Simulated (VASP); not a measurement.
# A single sheet of Bi2Te2S: relaxation and electronic structure

How does a single sheet of Bi2Te2S behave as a surface?

Program: VASP 6.6.1. Level of theory: PBEsol; plane waves and PAW (S, Bi, Te). Results are calculated unless marked as measured.

### Step 1. Set-up

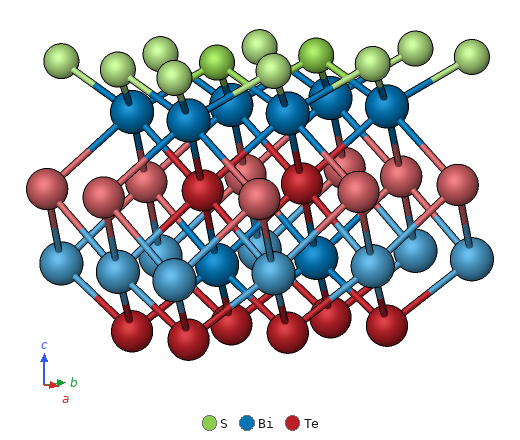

The starting structure, seen from the side, with the c axis up (sulfur green, bismuth blue, tellurium red). 1×2×1 cells are drawn. Some periodic images of atoms are drawn too.

The cell holds 5 atoms: 1 S, 2 Bi and 2 Te. Its edges and angles: a = 4.317 Å, b = 4.317 Å, c = 22.320 Å, α = 90.0°, β = 90.0°, γ = 120.0°. It derives from Bi2Te2S. 1 sheet cut from a layered arrangement of the crystal. Vacuum lies along c.

### Step 2. Surface relaxation

All atoms relax at the fixed cell.

Input file INCAR:

```
SYSTEM = Bi2Te2S
PREC = Normal
ENCUT = 300
EDIFF = 1E-05
NELM = 120
ISMEAR = 0
SIGMA = 0.05
LREAL = .FALSE.
ALGO = Fast
GGA = PS
NBANDS = 20
LORBIT = 11
LWAVE = .FALSE.
LCHARG = .FALSE.
KPAR = 2
IBRION = 2
NSW = 40
ISIF = 2
EDIFFG = -0.03
POTIM = 0.4
MAXMIX = 40
IDIPOL = 3
LDIPOL = .TRUE.
DIPOL = 0.5 0.5 0.507
```

Input file POSCAR:

```
Bi2Te2S
1.0
    4.3168102430      0.0000000000      0.0000000000
   -2.1584051210      3.7384673340      0.0000000000
    0.0000000000      0.0000000000     22.3204654327
S Bi Te
1 2 2
Direct
    0.3333333330      0.6666666670      0.6639855010
    0.0000000000      0.0000000000      0.6055046270
    0.3333333330      0.6666666670      0.4154087850
    0.6666666670      0.3333333330      0.5130578740
    0.0000000000      0.0000000000      0.3360144990
```

Input file KPOINTS:

```
Automatic mesh
0
Gamma
9 9 1
0 0 0
```

Potentials, in the order of the species: S, Bi and Te (PBE family, release 64).

On the command line:

```bash
$ mpirun -np 2 vasp_std
```

What it wrote:

```text
[banner, memory and clock lines left out]
running    2 mpi-ranks, on    1 nodes
 distrk:  each k-point on    1 cores,    2 groups
 distr:  one band on    1 cores,    1 groups

 POSCAR found type information on POSCAR S BiTe
 POSCAR found :  3 types and       5 ions
|                                                                             |
|               ----> ADVICE to this user running VASP <----                  |
|                                                                             |
|     You enforced a specific xc type in the INCAR file but a different       |
|     [... a line on the potential file left out ...]
|     I HOPE YOU KNOW WHAT YOU ARE DOING!                                     |
|                                                                             |

 LDA part: xc-table for (Slater+PW92), standard interpolation
 POSCAR, INCAR and KPOINTS ok, starting setup
 FFT: planning ... GRIDC
 FFT: planning ... GRID_SOFT
 FFT: planning ... GRID
 WAVECAR not read
 entering main loop
       N       E                     dE             d eps       ncg     rms          rms(c)
DAV:   1     0.147699311882E+03    0.14770E+03   -0.67600E+03   480   0.659E+02
DAV:   2    -0.328803458424E+01   -0.15099E+03   -0.14838E+03   744   0.149E+02
DAV:   3    -0.208958942955E+02   -0.17608E+02   -0.17418E+02   576   0.575E+01
DAV:   4    -0.217894851552E+02   -0.89359E+00   -0.89102E+00   732   0.146E+01
DAV:   5    -0.218009506817E+02   -0.11466E-01   -0.11462E-01   704   0.189E+00    0.765E+00
RMM:   6    -0.211013024784E+02    0.69965E+00   -0.13900E+00   480   0.406E+00    0.496E+00
RMM:   7    -0.212420720598E+02   -0.14077E+00   -0.36612E-01   480   0.224E+00    0.328E+00
RMM:   8    -0.210672834645E+02    0.17479E+00   -0.21905E-01   481   0.163E+00    0.119E+00
RMM:   9    -0.209937834253E+02    0.73500E-01   -0.30927E-02   487   0.826E-01    0.355E-01
RMM:  10    -0.209944951181E+02   -0.71169E-03   -0.75260E-03   577   0.392E-01    0.276E-01
RMM:  11    -0.209946152738E+02   -0.12016E-03   -0.70383E-04   503   0.137E-01    0.100E-01
RMM:  12    -0.209946865074E+02   -0.71234E-04   -0.24746E-04   491   0.785E-02    0.174E-02
RMM:  13    -0.209947254851E+02   -0.38978E-04   -0.74105E-05   424   0.396E-02    0.163E-02
RMM:  14    -0.209947789124E+02   -0.53427E-04   -0.16993E-05   330   0.210E-02    0.843E-03
RMM:  15    -0.209948368216E+02   -0.57909E-04   -0.16939E-05   336   0.168E-02    0.521E-03
RMM:  16    -0.209948947493E+02   -0.57928E-04   -0.16809E-05   336   0.141E-02    0.346E-03
RMM:  17    -0.209949319726E+02   -0.37223E-04   -0.93520E-06   313   0.988E-03    0.216E-03
RMM:  18    -0.209949483741E+02   -0.16401E-04   -0.22930E-06   226   0.576E-03    0.103E-03
RMM:  19    -0.209949553887E+02   -0.70146E-05   -0.73474E-07   183   0.454E-03
   1 F= -.20994955E+02 E0= -.20994955E+02  d E =-.209950E+02
 curvature:   0.00 expect dE= 0.000E+00 dE for cont linesearch  0.000E+00
 trial: gam= 0.00000 g(F)=  0.177E-01 g(S)=  0.000E+00 ort = 0.000E+00 (trialstep = 0.100E+01)
 search vector abs. value=  0.177E-01
 bond charge predicted
       N       E                     dE             d eps       ncg     rms          rms(c)
DAV:   1    -0.210083280282E+02   -0.13380E-01   -0.42259E-01   540   0.304E+00    0.310E-01
RMM:   2    -0.210094914188E+02   -0.11634E-02   -0.25871E-02   480   0.870E-01    0.106E-01
RMM:   3    -0.210095865919E+02   -0.95173E-04   -0.33957E-03   483   0.384E-01    0.625E-02
RMM:   4    -0.210097568513E+02   -0.17026E-03   -0.88087E-04   513   0.192E-01    0.475E-02
RMM:   5    -0.210097178217E+02    0.39030E-04   -0.19105E-04   503   0.844E-02    0.235E-02
RMM:   6    -0.210097544197E+02   -0.36598E-04   -0.79285E-05   411   0.451E-02    0.755E-03
RMM:   7    -0.210097599997E+02   -0.55800E-05   -0.21424E-05   337   0.234E-02
   2 F= -.21009760E+02 E0= -.21009760E+02  d E =-.148046E-01
[... from here on, the cycles between the ionic steps are left out ...]
   3 F= -.21022262E+02 E0= -.21022262E+02  d E =-.273068E-01
   4 F= -.21027253E+02 E0= -.21027253E+02  d E =-.499110E-02
   5 F= -.21037966E+02 E0= -.21037966E+02  d E =-.157039E-01
   6 F= -.21039901E+02 E0= -.21039901E+02  d E =-.176388E-01
   7 F= -.21042445E+02 E0= -.21042445E+02  d E =-.201826E-01
   8 F= -.21044407E+02 E0= -.21044407E+02  d E =-.196235E-02
   9 F= -.21044407E+02 E0= -.21044407E+02  d E =-.196224E-02
  10 F= -.21044414E+02 E0= -.21044414E+02  d E =-.196904E-02
  11 F= -.21044416E+02 E0= -.21044416E+02  d E =-.197070E-02
 curvature:  -1.82 expect dE=-0.430E-03 dE for cont linesearch -0.677E-05
 ZBRENT: accuracy reached
 trial: gam= 0.25298 g(F)=  0.236E-03 g(S)=  0.000E+00 ort =-0.784E-04 (trialstep = 0.325E+01)
 search vector abs. value=  0.303E-03
 bond charge predicted
       N       E                     dE             d eps       ncg     rms          rms(c)
DAV:   1    -0.210444195654E+02   -0.54237E-05   -0.90364E-02   492   0.137E+00    0.135E-01
RMM:   2    -0.210445986249E+02   -0.17906E-03   -0.56433E-03   480   0.384E-01    0.157E-01
RMM:   3    -0.210448673119E+02   -0.26869E-03   -0.18269E-03   551   0.209E-01    0.130E-01
RMM:   4    -0.210447243753E+02    0.14294E-03   -0.23276E-04   479   0.770E-02    0.143E-01
RMM:   5    -0.210446910145E+02    0.33361E-04   -0.51169E-04   509   0.853E-02    0.367E-02
RMM:   6    -0.210447211559E+02   -0.30141E-04   -0.54786E-05   413   0.441E-02    0.212E-02
RMM:   7    -0.210447255091E+02   -0.43533E-05   -0.14244E-05   317   0.209E-02
  12 F= -.21044726E+02 E0= -.21044726E+02  d E =-.309977E-03
 trial-energy change:   -0.000310  1 .order   -0.000304   -0.000704    0.000096
 step:   2.8599(harm=  2.8599)  dis= 0.00653  next Energy=   -21.044725 (dE=-0.310E-03)
 reached required accuracy - stopping structural energy minimisation
```

Wall time 37 s (2 MPI ranks of Intel Xeon 6975P-C (Granite Rapids), shared host); peak memory 0.39 GiB; 70 s of CPU time.

The logs omit lines about the potential files and the build; timing stands in the text.

OUTCAR, selected parts (step 2):

```text
ion  position               nearest neighbor table
   1  0.333  0.667  0.664-   2 2.81   2 2.81   2 2.81
   2  0.000  0.000  0.606-   1 2.81   1 2.81   1 2.81   4 3.24   4 3.24   4 3.24
   3  0.333  0.667  0.415-   5 3.06   5 3.06   5 3.06   4 3.31   4 3.31   4 3.31
   4  0.667  0.333  0.513-   2 3.24   2 3.24   2 3.24   3 3.31   3 3.31   3 3.31
   5  0.000  0.000  0.336-   3 3.06   3 3.06   3 3.06

  LATTYP: Found a hexagonal cell.
 ALAT       =     4.3168102430
 C/A-ratio  =     5.1705922142

 Subroutine GETGRP returns: Found  6 space group operations
 (whereof  6 operations were pure point group operations)

The static configuration has the point symmetry C_3v.

 Found     12 irreducible k-points:

   k-points           NKPTS =     12   k-points in BZ     NKDIM =     12   number of bands    NBANDS=     20

   dimension x,y,z NGX =    18 NGY =   18 NGZ =   96
   dimension x,y,z NGXF=    36 NGYF=   36 NGZF=  192

   ENCUT  =  300.0 eV  22.05 Ry    4.70 a.u.   6.10  6.10 31.52*2*pi/ulx,y,z

   NELECT =      28.0000    total number of electrons

 k-points in reciprocal lattice and weights: Automatic mesh
   0.00000000  0.00000000  0.00000000       0.012
   0.11111111 -0.00000000  0.00000000       0.074
   0.22222222 -0.00000000  0.00000000       0.074
   0.33333333  0.00000000  0.00000000       0.074
   0.44444444 -0.00000000  0.00000000       0.074
   0.11111111  0.11111111  0.00000000       0.074
   0.22222222  0.11111111  0.00000000       0.148
   0.33333333  0.11111111  0.00000000       0.148
   0.44444444  0.11111111  0.00000000       0.074
   0.22222222  0.22222222  0.00000000       0.074
   0.33333333  0.22222222  0.00000000       0.148
   0.33333333  0.33333333  0.00000000       0.025

 dipolmoment           0.000000      0.000000      0.067890 electrons x Angstroem

 average (electrostatic) potential at core
       1 -91.8419       2 -67.9930       3 -67.8797       4 -94.5338       5 -94.6434

 E-fermi :  -1.0201

 k-point     1 :       0.0000    0.0000    0.0000
  band No.  band energies     occupation
    ...
     10      -2.1647      2.00000
     11      -2.1214      2.00000
     12      -1.7577      2.00000
     13      -1.5607      2.00000
     14      -1.5607      2.00000
     15      -0.2423      0.00000
     16       0.4747      0.00000
     17       0.4747      0.00000
     18       1.2131      0.00000
     19       1.5095      0.00000
    ...

 k-point     2 :       0.1111   -0.0000    0.0000
  band No.  band energies     occupation
    ...
     10      -2.4090      2.00000
     11      -2.1534      2.00000
     12      -1.8782      2.00000
     13      -1.5263      2.00000
     14      -1.2805      2.00000
     15      -0.0931      0.00000
     16       0.6713      0.00000
     17       0.7411      0.00000
     18       1.2144      0.00000
     19       1.7185      0.00000
    ...

 k-point     3 :       0.2222   -0.0000    0.0000
  band No.  band energies     occupation
    ...
     10      -2.8408      2.00000
     11      -2.2315      2.00000
     12      -2.0368      2.00000
     13      -1.5832      2.00000
     14      -1.4454      2.00000
     15       0.1858      0.00000
     16       0.9655      0.00000
     17       1.0269      0.00000
     18       1.9105      0.00000
     19       2.2206      0.00000
    ...

  Total       -1.4744333     -1.4744333     -0.0378870     -0.0000000     -0.0000000      0.0000000
  in kB       -6.5580681     -6.5580681     -0.1685160     -0.0000000     -0.0000000      0.0000000
  external PRESSURE =      -4.4282174 kB  Pullay stress =       0.0000000 kB

  energy-cutoff  :      300.00
  volume of cell :      360.21
      direct lattice vectors                 reciprocal lattice vectors
     4.316810243  0.000000000  0.000000000     0.231652527  0.133744649  0.000000000
    -2.158405121  3.738467334  0.000000000     0.000000000  0.267489297  0.000000000
     0.000000000  0.000000000 22.320465433     0.000000000  0.000000000  0.044801933

 POSITION                                       TOTAL-FORCE (eV/Angst)
 -----------------------------------------------------------------------------------
     -0.00000      2.49231     14.69041        -0.000000     -0.000000     -0.002986
     -2.15841      3.73847     13.47690         0.000000     -0.000000      0.005826
     -0.00000      2.49231      9.36202         0.000000     -0.000000      0.010185
      2.15841      1.24616     11.41479         0.000000     -0.000000     -0.010934
      0.00000      0.00000      7.61530         0.000000      0.000000     -0.002091
 -----------------------------------------------------------------------------------
    total drift:                                0.000005      0.000007     -0.003776

  FREE ENERGIE OF THE ION-ELECTRON SYSTEM (eV)
  ---------------------------------------------------
  free  energy   TOTEN  =       -21.0447255091 eV

  energy  without entropy=      -21.0447255091  energy(sigma->0) =      -21.04472551

 reached required accuracy - stopping structural energy minimisation

 vacuum level on the upper side and lower side of the slab         4.719         3.977

 total charge
# of ion       s       p       d       tot
------------------------------------------
    1        1.359   2.276   0.000   3.635
    2        1.814   1.494   0.152   3.459
    3        1.804   1.616   0.137   3.557
    4        1.380   1.984   0.022   3.386
    5        1.397   1.936   0.019   3.352
--------------------------------------------------
tot          7.753   9.305   0.330  17.389

[... 3 further parts left out ...]
```

The gap is read on the k-mesh alone, so it is an upper bound where the band edges lie off the mesh. The PAW data sets were made with PBE, which is usual practice but a small mismatch for other functionals. The data set Bi keeps the semicore shell frozen, which is cheaper and a little less accurate. The run keeps the 6 symmetry operations of its start, so it cannot find a distortion of lower symmetry.

The steps of the relaxation:

| step | energy less that of the first step (eV) | largest force (eV/Å) |
| --- | --- | --- |
| 1 | 0.0000 | 0.4065 |
| 2 | -0.0148 | 0.2918 |
| 3 | -0.0273 | 0.2246 |
| 4 | -0.0323 | 0.1969 |
| 5 | -0.0430 | 0.1085 |
| 6 | -0.0449 | 0.1869 |
| 7 | -0.0475 | 0.0900 |
| 8 | -0.0495 | 0.0469 |
| 9 | -0.0495 | 0.0611 |
| 10 | -0.0495 | 0.0465 |
| 11 | -0.0495 | 0.0556 |
| 12 | -0.0498 | 0.0109 |

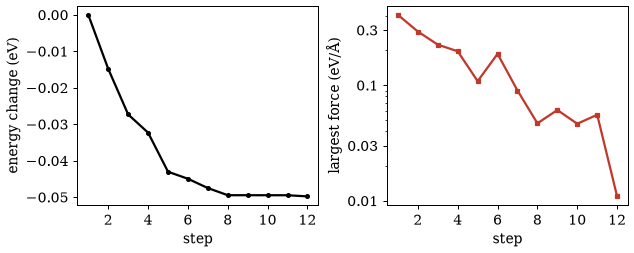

Energy and largest force along the relaxation.

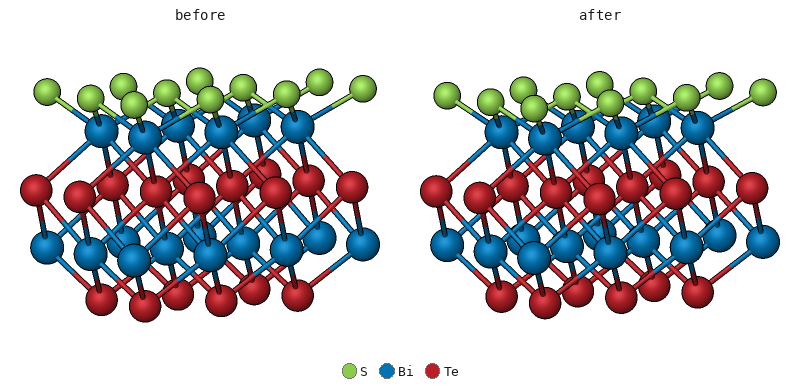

The structure before and after the relaxation, drawn at the same scale.

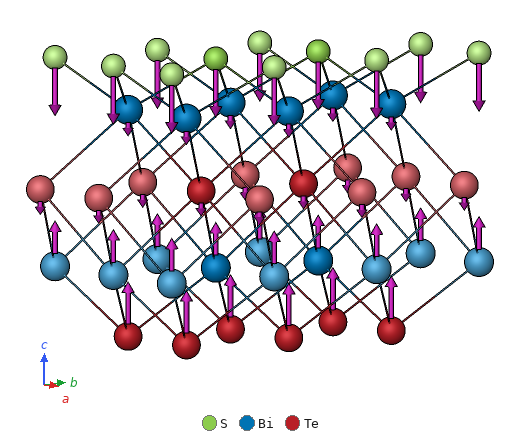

Displacements in the relaxation, exaggerated; the longest in the cell stands for 0.13 Å. 1×2×1 cells are drawn. Some periodic images of atoms are drawn too.

The atoms that moved most (Å):

| atom | dx | dy | dz | length |
| --- | --- | --- | --- | --- |
| S1 | 0.000 | 0.000 | -0.130 | 0.130 |
| Te5 | 0.000 | 0.000 | 0.115 | 0.115 |
| Bi3 | 0.000 | 0.000 | 0.090 | 0.090 |
| Bi2 | 0.000 | 0.000 | -0.038 | 0.038 |
| Te4 | 0.000 | 0.000 | -0.037 | 0.037 |

Final coordinates:

```xyz
5
Lattice="4.3168 0.0000 0.0000 -2.1584 3.7385 0.0000 0.0000 0.0000 22.3205" Properties=species:S:1:pos:R:3
S     0.0000    2.4923   14.6904
Bi    0.0000    0.0000   13.4769
Bi    0.0000    2.4923    9.3620
Te    2.1584    1.2462   11.4148
Te    0.0000    0.0000    7.6153
```

This step gave:

```yaml
electronic_cycles: 89
electrons: 28
free_energy_toten: -21.04 eV
fermi_energy: -1.020 eV
metallic: no
dipole_moment: 0, 0, 0.06789 e·Å
gap_on_the_k_mesh: 1.025 eV
least_direct_gap_on_the_k_mesh: 1.187 eV
```

The run ended after 12 ionic steps, 0.050 eV below its first step, once the forces on the free atoms met EDIFFG = -0.03.

VASP counts the dipole in electrons times Å, so a positive number points the physical dipole along −c.

(Part 1 of 2 ends here.)

[Lines on the potential files, build, host, timing and source positions are cut from VASP's logs without a mark.]

[Logs are printed without paths, hosts, clocks, repeated set-up lines and the standing remarks that a program may print on its own settings, such as how far it seeks lower states.]

[Hosts, paths, dates, database ids (printed as entryN), source tags and the programs' standing remarks are cut or masked in the printed files.]

[Runs that stopped without an error message from VASP are left out.]

[In band tables of VASP the shares of atoms and orbitals are scaled to a sum of 1 inside the atoms' spheres.]
